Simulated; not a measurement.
# KCl: thermopower of holes and electrons

KCl in the cubic space group Pm3̄m, a = 3.636 Å. Bands from the unnamed code (LDA, 18 × 18 × 18 k-points) were interpolated to a fine mesh. Transport follows from them with one relaxation time τ for all states and with bands that stay as they are when carriers are added. The cell was relaxed with the same functional.

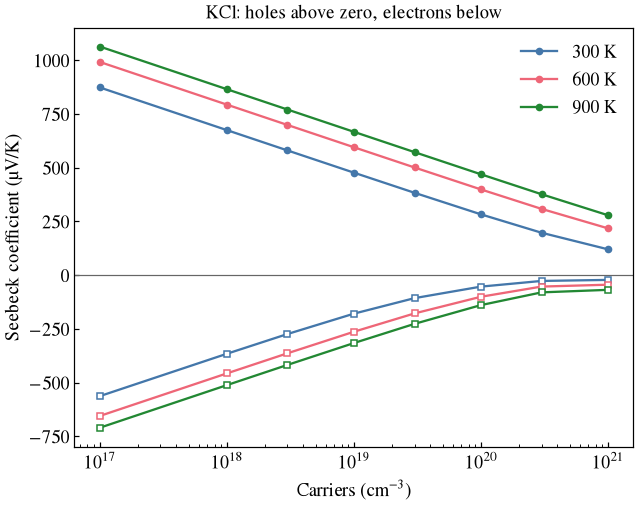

With 10²⁰ carriers per cm³ at 300 K, holes give 283 µV/K and electrons −53 µV/K. The density-of-states masses at 300 K, all valleys counted, are 4.0 m_e for holes and 0.37 m_e for electrons; the heavier side has the larger |S|. From 10²⁰ to 10²¹ cm⁻³ |S| of electrons falls by only 31 µV/K; at the heavier doping the Fermi level lies 0.78 eV inside the band. Heating from 300 to 900 K raises |S| at every doping shown. A crystal with so wide a gap can hardly be doped like this; the curves show what its bands alone would give. KCl normally takes another structure (Fm3̄m).

Unless a measurement is named, the values are calculated.

Measured cost of this study's runs, whether or not they are used above (unnamed code, LDA, KCl, 2 atoms, k-mesh 6×6×6, cutoff 420 eV), all on 2 threads of Arm Neoverse V1, shared host:

| run | dense mesh | runs | wall time |
| --- | --- | --- | --- |
| SCF | – | 2 | 0.52 to 0.54 s each |
| cell relaxation | – | 3 | 1.1 to 3.5 s each |
| SCF, dense-mesh levels and bands, from a saved state | 18×18×18 | 1 | 3.2 s |
| SCF and states at listed k-points, from a saved state | – | 1 | 3.1 s |
